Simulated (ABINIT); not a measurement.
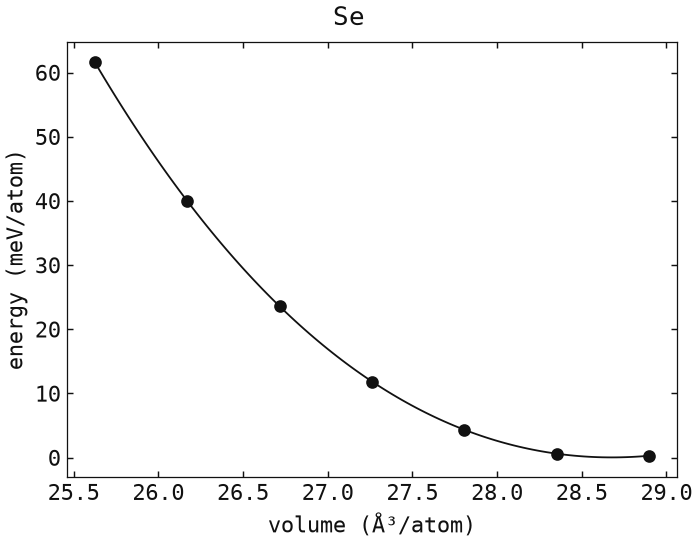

The picture above shows the energy against volume for Se, space group P3_121 (No. 152).

Structure:
```yaml
crystal:
  lattice:
    - [4.36620, 0.00000, 0.00000]
    - [-2.18310, 3.78124, 0.00000]
    - [0.00000, 0.00000, 4.95360]
  atoms:
    - { symbol: Se, position: [0.77460, 0.77460, 0.00000] }
    - { symbol: Se, position: [0.00000, 0.22540, 0.66667] }
    - { symbol: Se, position: [0.22540, 0.00000, 0.33333] }
```

How it was computed, with ABINIT 10.8.3: plane-wave DFT, no spin polarisation; energies at scaled volumes of the given cell, shape and fractions fixed, counted from the fit's minimum, third-order Birch-Murnaghan fit. Level: PBE.

- k mesh: 7×7×6
- occupations: Fermi–Dirac
- smearing width: 0.05 eV
- potentials: JTH PAW PBE v2.0
- wave cutoff: 408.2 eV
- program settings: ecut fine grid 816.342 eV

From this curve and the settings, what does the calculation give for the pressure at the same points?

The pressure falls from 7.08 GPa at volume 25.63 Å³/atom to −0.48 GPa at 28.90 Å³/atom, and changes sign near 28.62 Å³/atom.

| volume (Å³/atom) | pressure (GPa) |
| --- | --- |
| 25.63 | 7.08 |
| 26.17 | 5.47 |
| 26.72 | 4.02 |
| 27.26 | 2.72 |
| 27.81 | 1.54 |
| 28.35 | 0.48 |
| 28.90 | −0.48 |

Limits of the calculation: pressures at fixed basis lie under the slope of the energies; shape and atomic fractions are frozen while scaling, which makes layered, chain and framework solids too stiff.

The PBE equation of state behind this (3 atoms in its input) took 2.6 min of wall time on one thread of Arm Neoverse V1. The command was `abinit run.abi > log 2>&1`. The host was shared with other jobs, which can slow a run.
